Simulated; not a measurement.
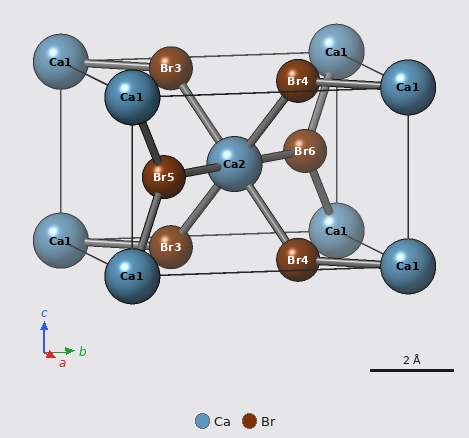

Fig. 1: The structure as given in the input (ball-and-stick view of the cell of the calculation, seen slightly off an axis; atoms are numbered from 1 in the order of the input). Near neighbours in the crystal (not all of them lie inside the picture): Ca has 6 Br at 2.90 to 2.91 Å; Br has 3 Ca at 2.90 to 2.91 Å.

**Field-gradient calculation of CaBr2**

System: CaBr2 (Pnnm, 6 atoms in the cell).
Method: DFT, PBE, plane-wave PAW, default files, scalar-relativistic, no spin polarisation.

The structure derives from a Materials Project entry. Figures and captions count atoms from 1; the log counts them from 0 in places.

Input
```yaml
crystal:
  lattice:
    - [6.6549723, 0.0, 0.0]
    - [0.0, 6.90552784, 0.0]
    - [0.0, 0.0, 4.36577197]
  atoms:
    - { symbol: Ca, position: [0.0, 0.0, 0.0] }
    - { symbol: Ca, position: [0.5, 0.5, 0.5] }
    - { symbol: Br, position: [0.27544956, 0.32747226, 0.0] }
    - { symbol: Br, position: [0.72455044, 0.67252774, 0.0] }
    - { symbol: Br, position: [0.77544956, 0.17252774, 0.5] }
    - { symbol: Br, position: [0.22455044, 0.82747226, 0.5] }
kpoints:
  mp_grid: { grid: [5, 5, 8] }
scf:
  occupations: { method: fermi_dirac, width: 0.01 }
hamiltonian:
  xc: pbe
  pseudopotentials: { kind: paw }
output:
  forces: true
  stress: true
  populations: true
  efg:
    quadrupole_moments_barn: { Ca: -0.0408, Br: 0.2579 }
    contact_densities: true
```

Machine: 1 thread of Arm Neoverse N1, 54 GiB of memory available, shared host.

Launched with:
```bash
dft run input.yaml --threads 1 --pin off --max-ram 3072MiB --backend cpu --events-out ev --progress --plain --runs-dir out
```

The program's output
```
Engine: dft, aarch64-unknown-linux-gnu
Pseudopotentials: kind: paw
Pseudopotential: Ca, paw, valence charge 10, recommended cutoff 420 eV (normal), Ca.paw
Pseudopotential: Br, paw, valence charge 7, recommended cutoff 420 eV (normal), Br.paw
Functional definition: PBE
  parameter kappa = 0.804
  parameter beta = 0.06672455060314922
  exchange = pbe_x(kappa = kappa, mu = beta*pi^2/3)
  correlation = pbe_c(beta = beta)
Crystal: 6 atoms, lattice volume = 200.634 Å³
Basis set: ecut = 420 eV, 3943 PW (Γ), exchange–correlation on 90×96×60 points (8 copies of the dense FFT grid, shifted against one another)
Bands: 30, of which v1, the nominal top of the filled ones, is band 24 counted from 1 (23 counted from 0)
Symmetry: 8 space group operations
Space group: Pnnm (ITA 58), of the structure as read, at distance tolerance 5.9e-5 Å
k-points: 45 of 200
Non-local potential: Ca, projectors of the file, l = 0: 3, l = 1: 2, l = 2: 2
Non-local potential: Br, projectors of the file, l = 0: 2, l = 1: 2, l = 2: 2
PAW form: soft (Blöchl's): semilocal exchange-correlation on the pseudo side does not see the compensation charge
PAW one-centre angular grid: Ca, 110 points (default); XC on 64 Gauss nodes
PAW one-centre angular grid: Br, 110 points (default); XC on 64 Gauss nodes
Initial density: superposition of atomic densities (neutral atoms: chi_scale 0, normalization atom), corrected by the library's trained network
Initial wavefunctions: pseudopotential atomic-orbital guess
Functional: x = pbe(κ = 0.804, μ = 0.2195149727645171), c = pbe(β = 0.06672455060314922)
SCF iter   1: F=—  HF=-14778.730691 eV  |F-HF|=—  |Δ(HF+E_count)|=         —  Δρ=5.30e-4  dr2=4.73e-4  ethr=1.77e-3  ⟨swp⟩=11.2  Hψ=8390  notcnv=0
preconditioner: auto → Resta (q_TF=auto, 2.150 Å⁻¹)  ε∞=3.4  [insulator: Δε(μ)=4.539 eV  Ē_g=9.625 eV  σ=0.010 eV  W_gap=1.00  n_scr=38 (ndim 8)  ℏωp=14.8 eV  f_vac=0.052  D(μ)=0.00/eV (n_scr^D=0)  ε∞_Penn≈3.4]
SCF iter   2: F=—  HF=-14778.733036 eV  |F-HF|=—  |Δ(HF+E_count)|=   2.35e-3  Δρ=3.66e-4  dr2=3.55e-4  ethr=9.86e-7  ⟨swp⟩=3.3  Hψ=3810  notcnv=0  defer=68
SCF iter   3: F=—  HF=-14778.733129 eV  |F-HF|=—  |Δ(HF+E_count)|=   9.28e-5  Δρ=1.59e-4  dr2=5.14e-5  ethr=7.39e-7  ⟨swp⟩=2.0  Hψ=1956  notcnv=0  defer=68
SCF iter   4: F=—  HF=-14778.733161 eV  |F-HF|=—  |Δ(HF+E_count)|=   3.23e-5  Δρ=4.03e-5  dr2=4.49e-6  ethr=1.07e-7  ⟨swp⟩=2.0  Hψ=2026  notcnv=0  defer=68
SCF iter   5: F=—  HF=-14778.733166 eV  |F-HF|=—  |Δ(HF+E_count)|=   4.81e-6  Δρ=2.04e-5  dr2=1.51e-6  ethr=9.35e-9  ⟨swp⟩=2.0  Hψ=1767  notcnv=0  defer=68
SCF iter   6: F=—  HF=-14778.733166 eV  |F-HF|=—  |Δ(HF+E_count)|=   8.14e-8  Δρ=9.50e-6  dr2=3.59e-7  ethr=3.14e-9  ⟨swp⟩=2.0  Hψ=1665  notcnv=0  defer=68
SCF iter   7: F=-14778.733166 eV  HF=-14778.733166 eV  |F-HF|=5.26e-8  |Δ(HF+E_count)|=   9.66e-8  Δρ=3.89e-6  dr2=6.68e-8  ethr=2.08e-10  ⟨swp⟩=10.4  Hψ=5940  notcnv=0
SCF 1 converged in 7 iterations: F = -14778.733166 eV  dr2 = 6.68e-8
  greatest PAW one-centre occupation: 0.995 electrons in one spin orbital (limit 2), on the Ca atom at site 1 (counted from 0), in its partial waves of l = 0
SCF converged after 7 iterations
Free energy (F): -14778.733166 eV
Harris-Foulkes:  -14778.733166 eV  (|F-HF|=5.26e-8)
Internal energy: -14778.733166 eV  (E = F + TS)
E sigma→0 (E₀):  -14778.733166 eV
Fermi energy:    4.286482 eV
--- Per-component energies (eV) ---
  E_band       = -436.060862
  E_kinetic    = 1090.802841
  E_local      = -2791.459689  (includes V_loc(G=0)·N_el)
  E_nonlocal   = 408.054480
  E_hartree    = 895.591775
  E_xc         = -1334.929678
  E_vxc        = -759.573194  (∫ρ·V_xc dr)
  E_paw        = -10702.869522  (= ΣΔE_a)
  E_vpaw       = -175.072860  (= ΣTr[D̂ρ^β])
  E_aug_tail   = -0.000012  (compensation charges beyond the density's cutoff)
  E_ewald      = -2343.923361
  E_smearing   = -0.000000  (= −TS)
  E_closure    = 0.000000  (closes the sum)
  Σ components = -14778.733166   (vs F -14778.733166, Δ=0.00e0)
--- Forces (eV/Å), atoms counted from 1 ---
  atom   1  Ca    -0.00000000    -0.00000000     0.00000000
  atom   2  Ca     0.00000000    -0.00000000     0.00000000
  atom   3  Br    -0.00125909     0.02062287     0.00000000
  atom   4  Br     0.00125909    -0.02062287     0.00000000
  atom   5  Br    -0.00125909    -0.02062287     0.00000000
  atom   6  Br     0.00125909     0.02062287     0.00000000
  max |Σ_I F_I| component: 0.00e0 eV/Å
--- Stress (GPa, compression-positive) ---
        0.587227       0.000000       0.000000
        0.000000       0.642427       0.000000
        0.000000       0.000000       0.535863
  P = ⅓ Tr σ = 0.5885 GPa (5.885 kbar)
--- PAW observables at the nuclei: V_zz in 10²¹ V/m², potentials from the cell's mean, atoms counted from 1 ---
  atom   1  Ca V_zz =    -0.613604   η = 0.2405   by run symmetry: allowed   C_q = +0.6053 MHz
            electrostatic potential = -2210.398930 V   contact ρ = 41253.315263 e/Å³
  atom   2  Ca V_zz =    -0.613604   η = 0.2405   by run symmetry: allowed   C_q = +0.6053 MHz
            electrostatic potential = -2210.398930 V   contact ρ = 41253.315263 e/Å³
  atom   3  Br V_zz =   -12.155345   η = 0.5071   by run symmetry: allowed   C_q = -75.8007 MHz
            electrostatic potential = -4905.277958 V   contact ρ = 293235.625329 e/Å³
  atom   4  Br V_zz =   -12.155345   η = 0.5071   by run symmetry: allowed   C_q = -75.8007 MHz
            electrostatic potential = -4905.277958 V   contact ρ = 293235.625329 e/Å³
  atom   5  Br V_zz =   -12.155345   η = 0.5071   by run symmetry: allowed   C_q = -75.8007 MHz
            electrostatic potential = -4905.277958 V   contact ρ = 293235.625329 e/Å³
  atom   6  Br V_zz =   -12.155345   η = 0.5071   by run symmetry: allowed   C_q = -75.8007 MHz
            electrostatic potential = -4905.277958 V   contact ρ = 293235.625329 e/Å³
--- Band table (eV; the first three rows and the last of 45) ---
  k-point 0: bands = ["-37.2281", "-37.2276", "-18.2637", "-18.2617", "-18.2393", "-18.2378", "-18.2263", "-18.2232", "-11.1939", "-10.8447", "-10.7861", "-10.7780", "-0.8488", "0.2350", "0.2466", "0.4494", "0.7738", "0.8266", "0.8624", "0.8877", "1.6075", "1.8769", "1.8927", "2.0128", "6.5573", "6.6763", "7.0121", "7.4127", "7.4790", "7.5417"]
  k-point 1: bands = ["-37.2279", "-37.2274", "-18.2613", "-18.2592", "-18.2390", "-18.2374", "-18.2337", "-18.2310", "-11.1613", "-10.8369", "-10.7899", "-10.7824", "-0.7741", "0.2606", "0.3021", "0.4170", "0.6852", "0.6884", "0.8873", "0.9432", "1.3546", "1.8050", "1.8292", "1.9606", "6.7586", "7.0162", "7.1463", "7.3464", "7.4423", "7.4794"]
  k-point 2: bands = ["-37.2274", "-37.2270", "-18.2555", "-18.2531", "-18.2516", "-18.2496", "-18.2382", "-18.2362", "-11.0758", "-10.8244", "-10.7991", "-10.7933", "-0.5714", "0.2756", "0.3743", "0.3751", "0.5167", "0.5923", "0.8256", "0.9280", "0.9594", "1.6355", "1.6611", "1.7943", "7.1649", "7.2764", "7.3726", "7.4620", "7.4912", "7.8753"]
  k-point 44: bands = ["-37.2265", "-37.2265", "-18.2775", "-18.2760", "-18.2463", "-18.2448", "-18.2355", "-18.2355", "-10.8584", "-10.8566", "-10.8329", "-10.8308", "-0.4627", "-0.4251", "0.0478", "0.0522", "0.6857", "0.7513", "0.8632", "0.8884", "1.5003", "1.5673", "1.6557", "1.6851", "7.1287", "7.2886", "7.3993", "7.6510", "8.0042", "8.0613"]
--- Löwdin populations: 6 sites ---
  site symbol       q [e]
     0     Ca      8.4215
     1     Ca      8.4215
     2     Br      7.6722
     3     Br      7.6722
     4     Br      7.6722
     5     Br      7.6722
  spilling = 0.009752 (of n_electrons = 48.000000)
```

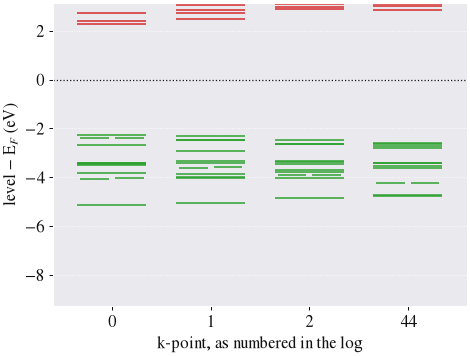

Fig. 2: Kohn–Sham levels near the Fermi level (dotted) at the few k-points that the log prints; levels within 0.02 eV of each other stand side by side. Among these points the highest filled and lowest empty levels are 4.54 eV apart, which is the gap on the mesh.

Summary

```json
{"quantity": "outcome", "value": "converged"}
{"quantity": "space group (tolerance 0.01 Å)", "value": "Pnnm (58)"}
{"quantity": "electrons treated", "value": "48"}
{"quantity": "free energy", "value": "−14778.7332 eV"}
{"quantity": "Fermi energy", "value": "4.286 eV"}
{"quantity": "gap on the k-point mesh", "value": "4.54 eV"}
{"quantity": "pressure", "value": "0.59 GPa"}
{"quantity": "field gradient V_zz (10²¹ V/m²)", "value": "Ca −0.61, Ca −0.61, Br −12.16, Br −12.16, Br −12.16, Br −12.16"}
{"quantity": "largest force (length of the vector)", "value": "0.021 eV/Å"}
{"quantity": "wall time", "value": "45 s"}
{"quantity": "peak memory", "value": "0.51 GiB"}
```
